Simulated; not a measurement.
System: PtSe2 (layers cut from the bulk crystal).

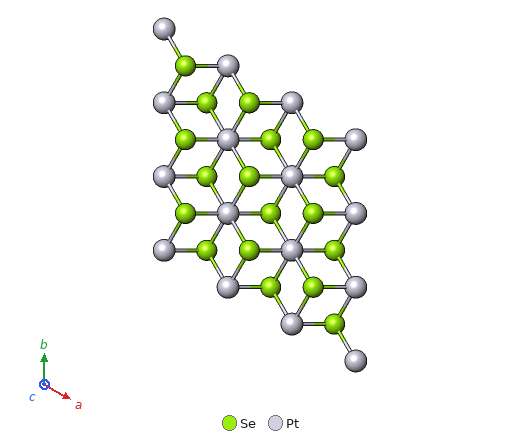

The structure (selenium green, platinum light grey). 3×3×1 cells are drawn. Some periodic images of atoms are drawn too.

The cell holds 3 atoms: 2 Se and 1 Pt. Its edges and angles: a = 3.710 Å, b = 3.710 Å, c = 28.500 Å, α = 90.0°, β = 90.0°, γ = 120.0°. It derives from PtSe2. Vacuum lies along c.

```xyz
3
Lattice="3.7097 0.0000 0.0000 -1.8548 3.2127 0.0000 0.0000 0.0000 28.5000" Properties=species:S:1:pos:R:3
Se    1.8548    1.0709   12.9279
Pt    0.0000    0.0000   14.2500
Se    0.0000    2.1418   15.5721
```

The structure was relaxed with PBE-D3(BJ). At the settings of the band run the largest force is still 0.07 eV/Å. The runs that relaxed it are not among those shown. Spin-orbit coupling is left out unless a run names it. PAW set soft_2, made with PBE.

Gaps computed with an electronic-structure code without a self-energy: PBE 1.39 eV, PBE+SOC 1.21 eV and HSE06 1.95 eV.

Q: Estimate the G0W0@PBE gap with 6×6×1 mesh, 451 empty bands, screening to 70 eV, default PAW files.

About 2.47 eV: on its mesh the run moves the gap from 1.64 eV by +0.83 eV. Among the scalar-relativistic levels given, HSE06 is nearest (−0.52 eV). Spin-orbit coupling is not in that value; its −0.18 eV at the PBE level would bring it to about 2.29 eV. Bands and cutoff are finite, so the gap is not at the basis limit. The miss can reach some tenths of an eV and take either sign; the mesh is an error of its own. The mesh in the plane is coarse for a sheet; gap and any exciton binding can still move on denser ones. The runs have no spin polarisation. For a closed low-spin shell that is the natural state; where a d or f shell is open it is a constraint, and the gap is then not the crystal's own. With d states at the gap, one-shot GW leans hard on its start. The many-body steps are scalar-relativistic: spin-orbit coupling is not in them.

Wall times in the study that this comes from, which may hold more runs than are used here (PtSe2, 3 atoms, k-mesh 6×6×1, cutoff 420 eV), all on 1 × NVIDIA H100 80GB HBM3 (shared by up to 6 runs) with 3 threads of AMD EPYC 7R13 (Zen 3), shared host:

| run | level | empty bands | screening cutoff | frequencies | wall time |
| --- | --- | --- | --- | --- | --- |
| SCF and bands | PBE | – | – | – | 8.6 s |
| G0W0 | PBE | 451 | 70 eV | contour deformation | 23 s |
| SCF and bands | HSE06 | – | – | – | 20 s |
| SCF and bands | PBE, spin-orbit | – | – | – | 7.8 s |

[Paths, hosts, dates, memory and timing lines, banners, echoed tables and standing remarks are left out of the program output.]

[Logs are printed without paths, hosts, clocks, repeated set-up lines and the standing remarks that a program may print on its own settings, such as how far it seeks lower states.]

[Runs of the session that timed out or met a known fault of the program may be left out.]

[Cells called generated may have been cut or substituted from an entry of the Crystallography Open Database or the Materials Project.]

[Hosts, paths, dates, database ids (printed as entryN), source tags and the programs' standing remarks are cut or masked in the printed files.]
